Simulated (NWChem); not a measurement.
**C3H8O (SMILES CCCO) at 3 levels**

Wanted: a comparison of 3 runs (HF/STO-3G, HF/3-21G, B3LYP/6-31G*) of C3H8O. 

The results are computed with NWChem 7.3.0.

2 further runs of the same task are left out: 2 set aside as unsound or not needed.

**What is known from experiment.**

The rotational constants of the Aa conformer, in which both the CCCO chain and the hydroxyl group are anti, are $A = 26401.4765 \pm 0.0025$ MHz, $B = 3802.15318 \pm 0.00036$ MHz and $C = 3549.45833 \pm 0.00049$ MHz in the ground state, from a fit of rotational spectra with Watson's A-reduced Hamiltonian in representation I$^r$ [1]. They include zero-point vibrational averaging, which typically puts such constants below those of the equilibrium structure by roughly 1 %, far more than the fitted uncertainties.

The dipole moment of the same conformer was measured through the Stark effect in a supersonic expansion, with a cavity Fourier transform microwave spectrometer; the components are $|\mu_a| = 0.3589 \pm 0.0007$ D and $|\mu_b| = 1.2820 \pm 0.0013$ D, with $\mu_c$ zero, and the total is $1.3312 \pm 0.0013$ D [1]. For the Ga conformer, with a gauche chain, a total of $1.4145 \pm 0.0017$ D is quoted from earlier Stark work [1]. The difference of 0.083 D is one between conformers, so each total needs a calculation at its own geometry.

Sources

[1] "Electric Dipole Moments from Stark Effect in Supersonic Expansion: n-Propanol, n-Butanol, and n-Butyl Cyanide" (2023, doi:10.3390/molecules28041692)

The runs below aren't set against these values.

**1. The system as given**

C3H8O: 12 atoms, total charge 0, spin state singlet. As SMILES, `CCCO`. The coordinates come from a PBE0-D4/def2-TZVP relaxation. This is one conformer, not always the lowest.

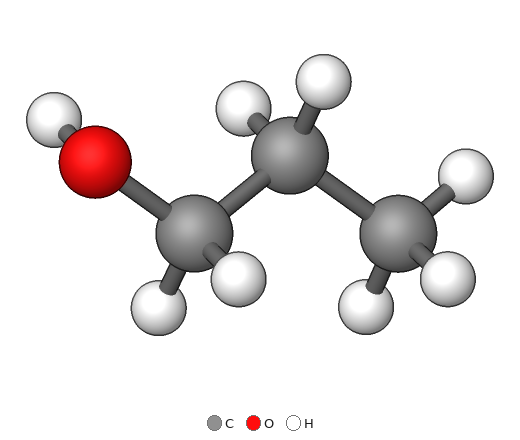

The structure, seen from a chosen angle (carbon grey, oxygen red, hydrogen white).

**2. Energy and forces at HF/STO-3G (run 1)**

Contents of work.nw:

```
echo
start work
memory stack 880 mb heap 220 mb global 1100 mb

geometry units angstrom noautosym nocenter noautoz
C       -0.969100       1.139200      -0.250500
C       -0.161900       0.113800       0.526800
C        0.802100      -0.651000      -0.358500
O        1.602700      -1.571400       0.351900
H       -1.556100       0.666100      -1.042600
H       -1.662800       1.676100       0.399200
H       -0.316500       1.879500      -0.721400
H       -0.839700      -0.597900       1.015100
H        0.408200       0.599300       1.325000
H        0.247500      -1.152600      -1.166000
H        1.500700       0.042600      -0.835000
H        1.022000      -2.198800       0.790000
end

basis "ao basis" spherical bse
* library STO-3G
end

scf
thresh 1e-08
maxiter 80
end

task scf gradient
```

On the command line:

```bash
$ nwchem work.nw > work.out
```

Log:

```text
[...]
  functions       =    28
[...]
  wavefunction    = RHF
[...]
         Total SCF energy =   -190.709677602401
      One-electron energy =   -519.307177877662
      Two-electron energy =    197.810450242888
 Nuclear repulsion energy =    130.787050032372
        Time for solution =      1.6s
[...]
                         RHF ENERGY GRADIENTS
    atom               coordinates                        gradient
                 x          y          z           x          y          z
   1 C      -1.831333   2.152776  -0.473376    0.012806  -0.018184   0.013434
   2 C      -0.305947   0.215051   0.995508    0.010061   0.000672  -0.030212
   3 C       1.515749  -1.230212  -0.677467   -0.002943   0.009489   0.023389
   4 O       3.028664  -2.969515   0.664995   -0.046879  -0.011400   0.006086
   5 H      -2.940603   1.258746  -1.970228   -0.003930  -0.001305  -0.005034
   6 H      -3.142236   3.167370   0.754379   -0.003634   0.003292   0.001688
   7 H      -0.598098   3.551740  -1.363248    0.002862   0.004792  -0.003145
   8 H      -1.586803  -1.129867   1.918261   -0.003538  -0.004955   0.003520
   9 H       0.771386   1.132513   2.503887    0.003669   0.000632   0.004361
  10 H       0.467707  -2.178098  -2.203421    0.000209  -0.002069  -0.001134
  11 H       2.835912   0.080502  -1.577921    0.000719  -0.000933   0.000245
[...]
```

Run time: 2.7 s. Hardware: 1 thread of Intel Xeon Platinum 8375C at 2.90GHz (Ice Lake), shared host; peak memory 0.099 GiB.

**3. Energy and forces at HF/3-21G (run 2)**

Contents of c3h8o.xyz:

```xyz
12

C     -0.969100     1.139200    -0.250500
C     -0.161900     0.113800     0.526800
C      0.802100    -0.651000    -0.358500
O      1.602700    -1.571400     0.351900
H     -1.556100     0.666100    -1.042600
H     -1.662800     1.676100     0.399200
H     -0.316500     1.879500    -0.721400
H     -0.839700    -0.597900     1.015100
H      0.408200     0.599300     1.325000
H      0.247500    -1.152600    -1.166000
H      1.500700     0.042600    -0.835000
H      1.022000    -2.198800     0.790000
```

Contents of c3h8o.nw:

```
start c3h8o
memory total 2200 mb
charge 0

geometry units angstrom noautosym nocenter noautoz
load c3h8o.xyz
end

basis spherical bse
* library 3-21G
end

scf
thresh 1e-08
maxiter 80
noprint "final vectors analysis"
end

task scf gradient
```

On the command line:

```bash
$ nwchem c3h8o.nw > c3h8o.out
```

Log:

```text
[...]
  functions       =    52
[...]
  wavefunction    = RHF
[...]
         Total SCF energy =   -192.041201756511
      One-electron energy =   -519.573836396215
      Two-electron energy =    196.745584607331
 Nuclear repulsion energy =    130.787050032373
        Time for solution =      2.0s
[...]
                         RHF ENERGY GRADIENTS
    atom               coordinates                        gradient
                 x          y          z           x          y          z
   1 C      -1.831333   2.152776  -0.473376    0.008370  -0.011102   0.009304
   2 C      -0.305947   0.215051   0.995508    0.000627   0.004073  -0.019736
   3 C       1.515749  -1.230212  -0.677467    0.000842  -0.013918   0.031086
   4 O       3.028664  -2.969515   0.664995   -0.008380   0.008903  -0.010066
   5 H      -2.940603   1.258746  -1.970228   -0.003020  -0.001734  -0.004218
   6 H      -3.142236   3.167370   0.754379   -0.003702   0.003029   0.002856
   7 H      -0.598098   3.551740  -1.363248    0.002805   0.003996  -0.002805
   8 H      -1.586803  -1.129867   1.918261   -0.003198  -0.004158   0.002955
   9 H       0.771386   1.132513   2.503887    0.003026   0.002898   0.005457
  10 H       0.467707  -2.178098  -2.203421   -0.002877  -0.004342  -0.005945
  11 H       2.835912   0.080502  -1.577921    0.006180   0.004680  -0.003800
[...]
```

It took 3.3 s on 1 thread of Intel Xeon Platinum 8375C at 2.90GHz (Ice Lake), shared host; peak memory 0.097 GiB.

**4. Energy and forces at B3LYP/6-31G(d) (Cartesian functions) (run 3)**

Contents of calc.nw:

```
start calc
memory 2200 mb
charge 0

geometry noautosym nocenter noautoz
   C       -0.969100       1.139200      -0.250500
   C       -0.161900       0.113800       0.526800
   C        0.802100      -0.651000      -0.358500
   O        1.602700      -1.571400       0.351900
   H       -1.556100       0.666100      -1.042600
   H       -1.662800       1.676100       0.399200
   H       -0.316500       1.879500      -0.721400
   H       -0.839700      -0.597900       1.015100
   H        0.408200       0.599300       1.325000
   H        0.247500      -1.152600      -1.166000
   H        1.500700       0.042600      -0.835000
   H        1.022000      -2.198800       0.790000
end

basis
   * library 6-31G*
end

dft
   xc b3lyp
   grid xfine
   convergence energy 1e-08
   iterations 100
   mulliken
end

task dft gradient
```

On the command line:

```bash
$ nwchem calc.nw > calc.out
```

Log:

```text
[...]
          Wavefunction type:  closed shell.
          No. of atoms     :    12
          No. of electrons :    34
[...]
          Charge           :     0
          Spin multiplicity:     1
[...]
          AO basis - number of functions:    76
[...]
              XC Information
              --------------
                         B3LYP Method XC Potential
                     Hartree-Fock (Exact) Exchange  0.200
                        Slater Exchange Functional  0.800 local
                    Becke 1988 Exchange Functional  0.720 non-local
              Lee-Yang-Parr Correlation Functional  0.810
                  VWN I RPA Correlation Functional  0.190 local
[...]
 d= 0,ls=0.0,diis     1   -194.2862464210 -3.25D+02  1.26D-02  6.25D-01     5.3
[...]
 d= 0,ls=0.0,diis     8   -194.3477026828 -2.64D-09  2.58D-06  8.06D-08    34.8
         Total DFT energy =     -194.347702682838
      One electron energy =     -521.572254448377
           Coulomb energy =      224.337888410025
    Exchange-Corr. energy =      -27.900386676858
 Nuclear repulsion energy =      130.787050032372
[...]
      Total Density - Mulliken Population Analysis
     ---------------------------------------------
    Atom       Charge   Shell Charges
 -----------   ------   -------------------------------------------------------
    1 C    6     6.45   1.99  0.68  2.13  0.63  0.99  0.03
    2 C    6     6.27   1.99  0.68  2.12  0.59  0.87  0.03
    3 C    6     6.02   1.99  0.69  2.05  0.52  0.71  0.05
    4 O    8     8.62   1.99  0.90  2.93  0.97  1.79  0.03
    5 H    1     0.86   0.53  0.33
    6 H    1     0.85   0.53  0.32
    7 H    1     0.85   0.53  0.33
    8 H    1     0.88   0.53  0.35
    9 H    1     0.85   0.53  0.32
   10 H    1     0.89   0.54  0.35
[...]
  wavefunction    = closed shell
[...]
```

Run time: 43 s. Hardware: 1 thread of Intel Xeon Platinum 8375C at 2.90GHz (Ice Lake), shared host; peak memory 0.15 GiB.

**5. The series**

```tsv
run	level	Cartesian functions	iteration cap	energy (Eh)	dipole moment (D)	HOMO energy (eV)	LUMO energy (eV)	wall time
1	HF/STO-3G	no	80	-190.709678	1.52	-9.41	15.58	2.7 s
2	HF/3-21G	no	80	-192.041202	2.08	–	–	3.3 s
3	B3LYP/6-31G* (Cartesian functions)	yes	100	-194.347703	1.69	-7.09	2.16	43 s
```

**6. Summary of results**

```
                       quantity          value
            run 3: total energy  -194.34770 Eh
           run 3: dipole moment         1.69 D
             run 3: HOMO energy       -7.09 eV
             run 3: LUMO energy        2.16 eV
           run 3: HOMO–LUMO gap        9.26 eV
run 3: largest force on an atom     0.588 eV/Å
```

**Reading.** The dipole moment (its size) runs from 1.52 D (HF/STO-3G) to 2.08 D (HF/3-21G). In run 1 the basis is minimal, so the values are rough. All runs together took 49 s, the longest 43 s.
